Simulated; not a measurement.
## Electronic structure of PtS2N2 (slab) in real space

```cif
data_structure
_symmetry_space_group_name_H-M 'P 1'
_symmetry_Int_Tables_number 1
_cell_length_a 3.5415
_cell_length_b 3.5415
_cell_length_c 19.0835
_cell_angle_alpha 90.000
_cell_angle_beta 90.000
_cell_angle_gamma 120.000
_cell_volume 207.29
loop_
_atom_site_label
_atom_site_type_symbol
_atom_site_fract_x
_atom_site_fract_y
_atom_site_fract_z
_atom_site_occupancy
S1 S 0.66667 0.33333 0.20960 1
Pt1 Pt 0.00000 0.00000 0.27467 1
S2 S 0.33254 0.66627 0.33966 1
N1 N 0.66667 0.83333 0.51894 1
N2 N 0.66667 0.83333 0.57669 1
```

A point of a scan over the structure, not its minimum; PAW files of the earlier set (soft_1).

Level of theory: DFT PBE+D3(BJ), scalar-relativistic, plane waves, PAW.

In a PAW calculation such maps are meaningful between the atoms, not at the nuclei.

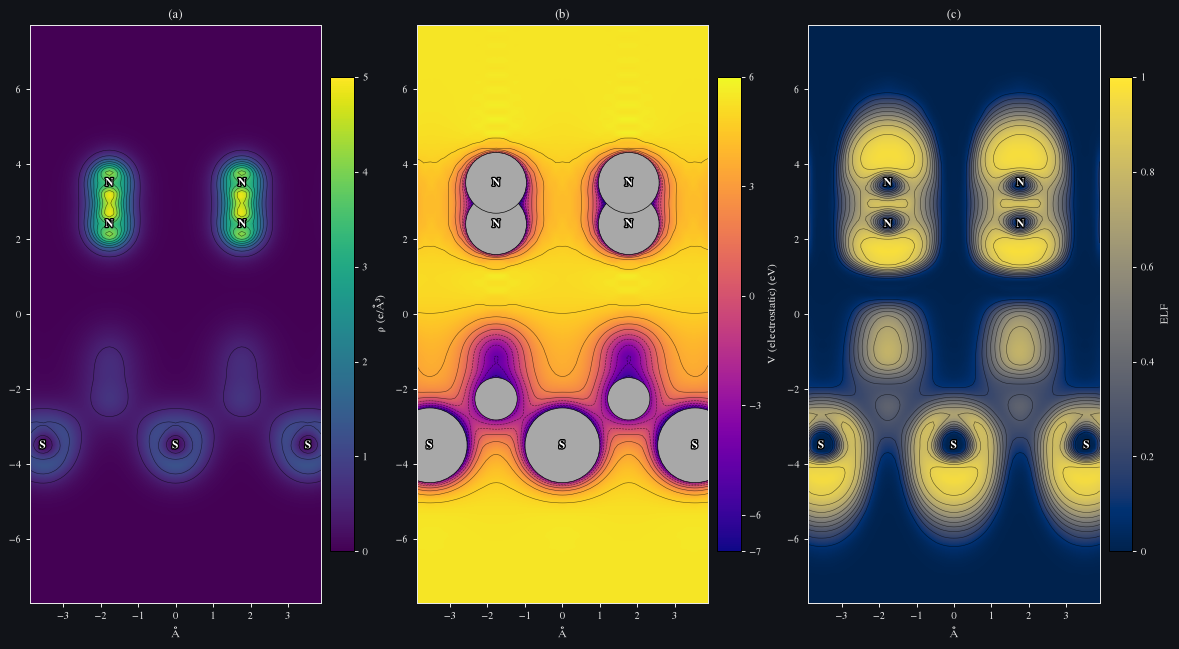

Figure 1. (a) valence pseudo-density; (b) electrostatic potential (local pseudopotential plus Hartree) felt by an electron; (c) electron localisation function on the (100) plane of the calculation cell, a cut from vacuum to vacuum. Grey discs cover the atomic cores in the potential map.

Question: What do the fields say about this system?

Answer: The section cuts through S and N sites. N–N (1.10 Å): ρ is about 4.6 e/Å³ halfway; the ELF peaks at about 0.85 between the atoms (inside overlapping PAW spheres, so only a guide): a short, multiple covalent bond. The density dies away to nearly zero in the vacuum. The ELF also peaks beside N, away from the bonds: lone-pair regions. Outside the cores the potential energy rises away from the atoms and is highest in the vacuum; its zero is arbitrary.

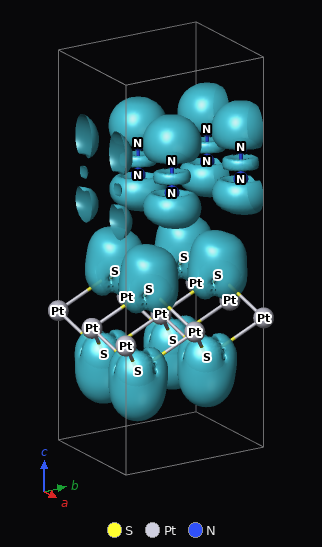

Figure 2. Isosurface of the ELF at 0.75 (cyan), seen slightly off an axis. Only the valence region is drawn (cores and ρ < 0.01 e/Å³ removed). Sticks mark near contacts.

Question: Identify the bonds, lone pairs and shells in this picture.

Answer: The surface consists of one region between bonded N–N atoms (shared pairs), two lobes on N, pointing away from the bonds (lone pairs) and two regions wrapped around S (the valence shell of each), counted in one cell of 5 atoms. Counts are for one cell; the picture repeats the cell along the surface.


 Pt–S (2.39 Å): the ELF peaks at about 0.90 in the valence shell of S, 0.8 Å from its nucleus, and is about 0.45 at the midpoint.

Question: Does the calculation give a band gap?

Answer: It is gapped, with a Kohn–Sham gap of 1.8 eV on the k-point mesh (the band edges may lie off the mesh, which would make the gap smaller).

Time and hardware: the PBE+D3(BJ) relaxation behind this (5 atoms in its input) took 2 min of wall time on one thread of Arm Neoverse V2, with a peak memory of 0.46 GiB. The command was `dft run input.yaml --threads 1 --pin off --max-ram 3072MiB --backend cpu --events-out ev --progress --plain --runs-dir out`. The host was shared, and the program was a development build.
